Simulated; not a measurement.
# ε₂ of AgInTe₂: LDA, r²SCAN and PBEsol compared

AgInTe₂, tetragonal, space group I4̄2d (No. 122); a = 6.467 Å and c = 12.633 Å. The same cell was run with LDA, r²SCAN and PBEsol on 6 × 6 × 6 k-points with the bands interpolated in between, for independent particles. The plot shows ε₂ for a field across the optic axis.

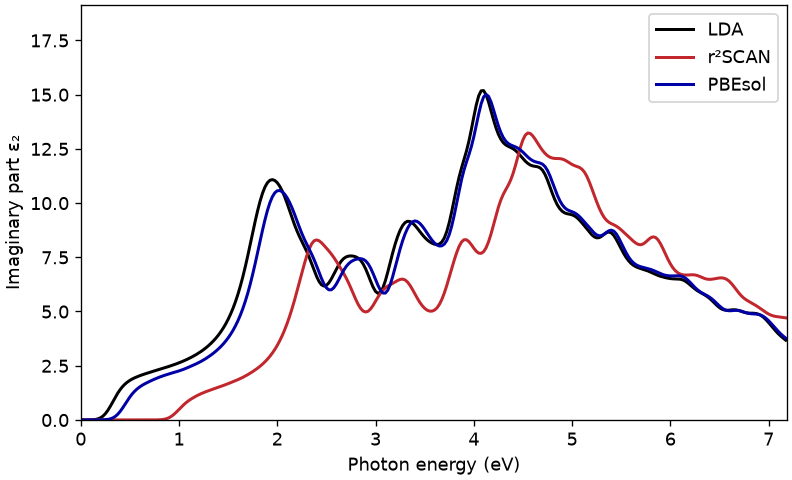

| functional | smallest vertical gap (eV) | ε∞, field across the optic axis |
| --- | --- | --- |
| LDA | 0.19 | 12.67 |
| r²SCAN | 0.86 | 8.94 |
| PBEsol | 0.32 | 11.73 |

r²SCAN opens the widest vertical gap, 0.86 eV, 0.67 eV more than LDA, and has the lowest ε∞. The attraction between electron and hole is left out; it would move strength to lower energies. Local fields are left out. These functionals as a rule give too small a gap, while the missing spin–orbit coupling, sizeable for Te and In, as a rule widens it.

Values given without a source come from calculations.

Run times and hardware (SCF, optical response and bands, InAgTe2, 8 atoms, k-mesh 5×5×5, dense mesh 6×6×6), all on 4 threads of Intel Xeon Platinum 8488C (Sapphire Rapids), shared host:

| level | cutoff | wall time |
| --- | --- | --- |
| PBEsol | 420 eV | 3 min |
| LDA | 420 eV | 4.3 min |
| r2SCAN | 500 eV | 4.4 min |
